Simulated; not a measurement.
# CoS2 monolayer: does it carry moments?

Aim: find out whether CoS2 monolayer keeps magnetic moments.

Main program and level: unnamed code; LDA with U = 3.68 eV on Co d, ortho-atomic projectors; plane waves, U on orthogonalised atomic orbitals unless named otherwise, collinear spin, no spin–orbit coupling.

### 1. Set-up

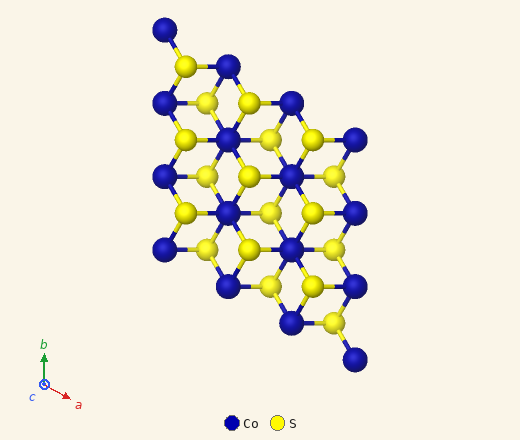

Start, viewed from above; cobalt blue, sulfur yellow. 3×3×1 cells are drawn. Some periodic images of atoms are drawn too.

The cell holds 3 atoms: 1 Co and 2 S. Cell: a = 3.210 Å, b = 3.210 Å, c = 17.539 Å, α = 90.0°, β = 90.0°, γ = 120.0°. It derives from CoS2. one layer cut from the bulk crystal, unrelaxed, 15 A of vacuum. Vacuum lies along c.

The cell comes from a database of computed structures, and need not be the one that the compound takes in experiment.

### 2. A first run with parallel moments

One run in the crystal's own cell, under LDA with U = 3.68 eV on Co d, ortho-atomic projectors, shows which elements keep a moment. Transition or f elements with 0.3 μB or more enter the spin model; moments induced on other atoms do not.

The input, input.yaml:

```yaml
crystal:
  lattice:
    - [3.209725853, 0.0, 0.0]
    - [-1.604862926, 2.779704128, 0.0]
    - [0.0, 0.0, 17.538735]
  atoms:
    - { symbol: Co, position: [0.0, 0.0, 0.5], spin: 3.0 }
    - { symbol: S, position: [0.333333333, 0.666666667, 0.572375] }
    - { symbol: S, position: [0.666666667, 0.333333333, 0.427625] }
magnetization:
  spin_polarized: true
kpoints:
  mp_grid: { grid: [9, 9, 1] }
hamiltonian:
  xc: lda
  hubbard:
    sites: [{ species: Co, l: d, u_eff: 3.68 }]
    projectors: ortho-atomic
scf:
  occupations: { method: fermi_dirac, width: 0.05 }
output:
  eigenvalues: true
```

Launch:

```bash
> dft run input.yaml --threads 4 --pin off --max-ram 8192MiB --backend cpu --events-out ev --progress --plain --runs-dir out
```

Numbers of over 12 decimals in the logs are rounded to 6 here.

The program printed:

```text
Engine: dft, x86_64-unknown-linux-gnu
Pseudopotentials: kind: paw
Pseudopotential: Co, paw, valence charge 17, recommended cutoff 420 eV (normal), Co.paw
Pseudopotential: S, paw, valence charge 6, recommended cutoff 420 eV (normal), S.paw
Functional definition: SPW92
  exchange = slater_x
  correlation = pw_c
Crystal: 3 atoms, lattice volume = 156.482 Å³
Basis set: ecut = 420 eV, 3119 PW (Γ)
Bands: 20, of which v1, the nominal top of the filled ones, is band 15 counted from 1 (14 counted from 0)
Symmetry: 12 space group operations
Space group: P-3m1 (ITA 164), of the structure as read, at distance tolerance 5.4e-5 Å
Magnetic group: BNS 164.85 (UNI 1315), of the structure as read, at distance tolerance 5.4e-5 Å
k-points: 12 of 81
Non-local potential: Co, projectors of the file, l = 0: 3, l = 1: 2, l = 2: 3, l = 3: 1
Non-local potential: S, projectors of the file, l = 0: 2, l = 1: 2, l = 2: 2
PAW form: soft (Blöchl's): semilocal exchange-correlation on the pseudo side does not see the compensation charge
PAW frozen core: Co, regenerated for the run's functional, and the local potential with it (the file was generated under x = pbe(κ = 0.804, μ = 0.219515), c = pbe(β = 0.066725))
PAW frozen core: S, regenerated for the run's functional, and the local potential with it (the file was generated under x = pbe(κ = 0.804, μ = 0.219515), c = pbe(β = 0.066725))
PAW one-centre angular grid: Co, 590 points (default); XC on 64 Gauss nodes
PAW one-centre angular grid: S, 110 points (default); XC on 64 Gauss nodes
Initial density: superposition of atomic densities (neutral atoms: chi_scale 0, normalization atom)
Starting moments: Σ|m| = 3 μB on 1 of 3 sites
Initial wavefunctions: pseudopotential atomic-orbital guess
Functional: x = slater, c = lda
SCF iter   1: F=—  HF=-6799.008371 eV  |F-HF|=—  |Δ(HF+E_count)|=         —  Δρ=6.25e-2 (↑2.91e-2 ↓6.25e-2)  dr2=4.10e0  dr2_m=2.84e0  M=1.264 μB ∫|m|=1.686 μB  β_m=0.30  ethr=3.10e-3  ⟨swp⟩=10.4  Hψ=3360  notcnv=0
preconditioner: auto → none  [metal: Δε(μ)=0.068 eV  Ē_g=10.087 eV  σ=0.050 eV  W_gap=0.33  n_scr=10 (ndim 8)  ℏωp=13.6 eV  f_vac=0.649  D(μ)=3.35/eV (n_scr^D=10)  sad-step TF]
SCF iter   2: F=—  HF=-6799.329780 eV  |F-HF|=—  |Δ(HF+E_count)|=   3.21e-1  Δρ=4.02e-2 (↑4.02e-2 ↓1.31e-2)  dr2=1.39e0  dr2_m=7.02e-1  M=1.610 μB ∫|m|=1.921 μB  β_m=0.30  ethr=3.10e-3  ⟨swp⟩=3.2  Hψ=1064  notcnv=0  defer=13
SCF iter   3: F=—  HF=-6799.293438 eV  |F-HF|=—  |Δ(HF+E_count)|=   3.63e-2  Δρ=3.84e-2 (↑2.87e-2 ↓3.84e-2)  dr2=5.15e-1  dr2_m=1.54e0  M=1.006 μB ∫|m|=1.587 μB  β_m=0.30  ethr=3.10e-3  ⟨swp⟩=2.5  Hψ=900  notcnv=0  defer=13
[...]
SCF iter   9: F=—  HF=-6800.007457 eV  |F-HF|=—  |Δ(HF+E_count)|=   7.38e-2  Δρ=2.31e-2 (↑1.24e-2 ↓2.31e-2)  dr2=1.91e-1  dr2_m=4.43e-1  M=0.427 μB ∫|m|=0.908 μB  β_m=0.30  ethr=4.77e-5  ⟨swp⟩=1.6  Hψ=647  notcnv=0  defer=13
SCF iter  10: F=—  HF=-6800.058010 eV  |F-HF|=—  |Δ(HF+E_count)|=   5.06e-2  Δρ=2.09e-2 (↑1.03e-2 ↓2.09e-2)  dr2=1.87e-1  dr2_m=3.40e-1  M=0.371 μB ∫|m|=0.816 μB  β_m=0.30  ethr=4.77e-5  ⟨swp⟩=1.6  Hψ=576  notcnv=0  defer=13
[...]
spin-set hold released at iteration 12 (site moments contracting): the magnetisation degrees of freedom join the quasi-Newton model from the next iteration; the mixer history was flushed
[...]
SCF 1 converged in 27 iterations: F = -6800.198109 eV  dr2 = 1.26e-9
[...]
Symmetry: 1 space group operations
k-points: 41 of 81 (time reversal used)
[...]
WARN: the starting moments were not kept: the SCF closed with an absolute magnetisation of 1.3e-5 μB, where they sum to 3 μB in size (1 site). That is at most 0.1 of that sum. Measured as dr2_m measures the in/out step, that magnetisation stands 6.9e-11 eV from none, at or under the dr2_threshold of 1.0e-7 eV: it is no larger than a step whose dr2_m would equal this threshold. The system may hold no moment; this SCF  [...]
SCF converged after 27 iterations
Magnetization: 0.0000 μB (14.5000 up, 14.5000 down)
Absolute magnetization: 0.0000 μB (∫|ρ↑−ρ↓|, with the PAW one-centre terms)
Spin contamination: 0.0000 ħ² per cell (⟨S²⟩ above its minimum at these occupations)
Per-site moments (μB) at R_I (Å): [(3.7899037777661235e-6, 0.926556), (2.72605125177543e-6, 0.926556), (2.726051251756215e-6, 0.926556)]
Free energy (F): -6800.198109 eV
Harris-Foulkes:  -6800.198109 eV  (|F-HF|=1.10e-9)
Internal energy: -6800.180834 eV  (E = F + TS)
E sigma→0 (E₀):  -6800.189471 eV
Entropy (-TS):   -0.017275 eV (-5.758 meV/atom)
Fermi energy:    -1.962179 eV
--- Per-component energies (eV) ---
  E_band       = -675.168373
  E_kinetic    = 667.723398
  E_local      = -20498.452742  (includes V_loc(G=0)·N_el)
  E_nonlocal   = 521.432366
  E_hartree    = 9762.418431
  E_xc         = -348.918083
  E_vxc        = -378.545758  (∫ρ·V_xc dr)
  E_hubbard    = 2.372508  (on-site DFT+U / exact-exchange correction)
  E_vhub       = -9.854069  (the Hubbard potential's part of the band-sum identity)
  E_paw        = -2591.243726  (= ΣΔE_a)
  E_vpaw       = -502.312763  (= ΣTr[D̂ρ^β])
  E_aug_tail   = 0.000055  (compensation charges beyond the density's cutoff)
  E_ewald      = 5683.762314
  E_core_change = 0.724646  (= ΣΔE_core)
  E_smearing   = -0.017275  (= −TS)
  E_closure    = -0.000000  (closes the sum)
  Σ components = -6800.198109   (vs F -6800.198109, Δ=0.00e0)
--- Band table (eV; the first three rows and the last of 24) ---
  k-point 0 ↑: bands = [... 11 lower, -2.8977, -2.6899, -1.0654, -1.0654, 1.2497, 1.2497, 3.8941, 4.2220, ... 1 higher]
  k-point 1 ↑: bands = [... 11 lower, -3.0470, -2.4046, -1.5337, -1.1582, 0.5884, 1.1061, 4.1493, 4.4383, ... 1 higher]
  k-point 2 ↑: bands = [... 11 lower, -3.3673, -2.2223, -2.1321, -1.5412, -0.0921, 0.9266, 4.7599, 4.9974, ... 1 higher]
  k-point 11 ↓: bands = [... 11 lower, -4.2758, -3.5699, -2.5893, -2.5893, 0.0642, 0.0642, 5.4872, 7.0080, ... 1 higher]
Occupation matrices written to <dir>
```

Wall time 8.3 s (4 threads of Intel Xeon at 2.60GHz (Ice Lake), shared host); peak memory 0.62 GiB.

The column dr2 measures how far the density is from self-consistency, as an energy; F and HF (Harris–Foulkes) agree once it is small.

No atom keeps a moment above 0.05 μB.

The run ends non-magnetic; no element reaches 0.3 μB.

### 3. Parallel start

The parallel start is run again with a narrower occupation width, which is kinder to small moments.

input.yaml, as its differences from that of step 2:

```diff
@@ -19,3 +19,3 @@
 scf:
-  occupations: { method: fermi_dirac, width: 0.05 }
+  occupations: { method: fermi_dirac, width: 0.04 }
 output:
```

The program printed:

```text
[...]
Crystal: 3 atoms, lattice volume = 156.482 Å³
Basis set: ecut = 420 eV, 3119 PW (Γ)
Bands: 20, of which v1, the nominal top of the filled ones, is band 15 counted from 1 (14 counted from 0)
[... 1 set-up line left out ...]
[...]
k-points: 12 of 81
[...]
Starting moments: Σ|m| = 3 μB on 1 of 3 sites
[...]
SCF iter   1: F=—  HF=-6799.003774 eV  |F-HF|=—  |Δ(HF+E_count)|=         —  Δρ=6.19e-2 (↑2.89e-2 ↓6.19e-2)  dr2=4.04e0  dr2_m=2.79e0  M=1.284 μB ∫|m|=1.688 μB  β_m=0.30  ethr=3.10e-3  ⟨swp⟩=10.6  Hψ=3381  notcnv=0
[...]
SCF iter  27: F=-6800.195013 eV  HF=-6800.195013 eV  |F-HF|=2.91e-11  |Δ(HF+E_count)|=  1.56e-10  Δρ=8.58e-8 (↑8.58e-8 ↓5.82e-8)  dr2=4.37e-11  dr2_m=3.14e-12  M=-0.000 μB ∫|m|=0.000 μB  ethr=5.84e-12  ⟨swp⟩=1.0  Hψ=1215  notcnv=0
SCF 1 converged in 27 iterations: F = -6800.195013 eV  dr2 = 4.37e-11
[...]
[... 1 set-up line left out ...]
k-points: 41 of 81 (time reversal used)
[...]
an SCF from ferromagnetic starting moments (3.00, 0.00, 0.00 Bohr magnetons, atom by atom) was given up at its iteration 11, 4.89 meV above the state that the run had reached, since its moments had collapsed: that state stands; the SCF set out from the atoms and, under a Hubbard term, can stand on another filling of the shells than the run's state, so that by this SCF it is not known whether that order lies lower
[...]
SCF converged after 27 iterations
Magnetization: -0.0000 μB (14.5000 up, 14.5000 down)
Absolute magnetization: 0.0000 μB (∫|ρ↑−ρ↓|, with the PAW one-centre terms)
[...]
Per-site moments (μB) at R_I (Å): [(-1.1265209873886224e-7, 0.926556), (-2.407519944123466e-7, 0.926556), (-2.40751994522962e-7, 0.926556)]
Free energy (F): -6800.195013 eV
[...]
Internal energy: -6800.184076 eV  (E = F + TS)
E sigma→0 (E₀):  -6800.189545 eV
Entropy (-TS):   -0.010937 eV (-3.646 meV/atom)
Fermi energy:    -1.962941 eV
[...]
--- Band table (eV; the first three rows and the last of 24) ---
  k-point 0 ↑: bands = [... 11 lower, -2.8983, -2.6906, -1.0669, -1.0669, 1.2487, 1.2487, 3.8943, 4.2221, ... 1 higher]
  k-point 1 ↑: bands = [... 11 lower, -3.0477, -2.4053, -1.5350, -1.1596, 0.5876, 1.1052, 4.1495, 4.4385, ... 1 higher]
  k-point 2 ↑: bands = [... 11 lower, -3.3681, -2.2231, -2.1330, -1.5425, -0.0926, 0.9258, 4.7600, 4.9975, ... 1 higher]
  k-point 11 ↓: bands = [... 11 lower, -4.2763, -3.5707, -2.5901, -2.5901, 0.0639, 0.0639, 5.4866, 7.0074, ... 1 higher]
Occupation matrices written to <dir>
```

It took 7.1 s on 4 threads; peak memory 0.62 GiB.

No atom keeps a moment above 0.05 μB.

The run ends non-magnetic.

### 4. Compensated q=(0,1/2,0) +− start

Some crystals lose a parallel moment but keep an opposed one, so this pattern is tried.

input.yaml, the sections that differ from step 3:

```yaml
crystal:
  lattice:
    - [3.209725853, 0.0, 0.0]
    - [-3.209725852, 5.559408256, 0.0]
    - [0.0, 0.0, 17.538735]
  atoms:
    - { symbol: Co, position: [0.0, 0.0, 0.5], spin: 3.0 }
    - { symbol: Co, position: [0.0, 0.5, 0.5], spin: -3.0 }
    - { symbol: S, position: [0.333333333, 0.3333333335, 0.572375] }
    - { symbol: S, position: [0.333333333, 0.8333333335, 0.572375] }
    - { symbol: S, position: [0.666666667, 0.1666666665, 0.427625] }
    - { symbol: S, position: [0.666666667, 0.6666666665, 0.427625] }
kpoints:
  mp_grid: { grid: [10, 5, 1] }
output:
  eigenvalues: true
  write_density: true
  write_potential: true
  elf: true
  volumetric_format: npy
# magnetization, hamiltonian, scf: as in step 3
```

The program printed:

```text
[...]
Crystal: 6 atoms, lattice volume = 312.964 Å³
Basis set: ecut = 420 eV, 6179 PW (Γ)
Bands: 39, of which v1, the nominal top of the filled ones, is band 29 counted from 1 (28 counted from 0)
Symmetry: 4 space group operations
[...]
k-points: 18 of 50
[...]
Starting moments: Σ|m| = 6 μB on 2 of 6 sites
[...]
k-point 1 ↑: bands = [... 25 lower, -2.6478, -2.6251, -2.4475, -1.4633, -1.1385, 0.5876, 0.6897, 0.8827, ... 6 higher]
  k-point 2 ↑: bands = [... 25 lower, -2.3217, -2.1937, -2.0270, -1.9792, -1.4378, -0.0470, 0.1143, 0.8852, ... 6 higher]
  k-point 17 ↓: bands = [... 25 lower, -3.1500, -2.9986, -2.9986, -2.2588, -2.2587, -0.2382, -0.2381, 0.6800, ... 6 higher]
Occupation matrices written to <dir>
[key lines of the parts left out:]
SCF converged after 39 iterations
Magnetization: -0.0000 μB (29.0000 up, 29.0000 down)
Free energy (F): -13600.385740 eV
Fermi energy:    -1.957310 eV
```

Run time: 53 s. Hardware: 4 threads; peak memory 1.1 GiB; 3.3 min of CPU time.

No atom keeps a moment above 0.05 μB.

The run ends non-magnetic.

### 5. What came out

* start “parallel +”: non-magnetic
* start “compensated q=(0,1/2,0) +−”: non-magnetic

What this shows: CoS2 monolayer keeps no moment at this level from any start that finished.

[Logs and program files are shortened in this print: banners, set-up blocks, solver, clock and traceback lines can be left out without a mark of their own.]

[Logs are printed without paths, hosts, clocks, repeated set-up lines and the standing remarks that a program may print on its own settings, such as how far it seeks lower states.]

[Hosts, paths, dates, database ids (printed as entryN), source tags and the programs' standing remarks are cut or masked in the printed files.]

[Where a cell is said to come from a database of computed structures, the database is the Materials Project.]
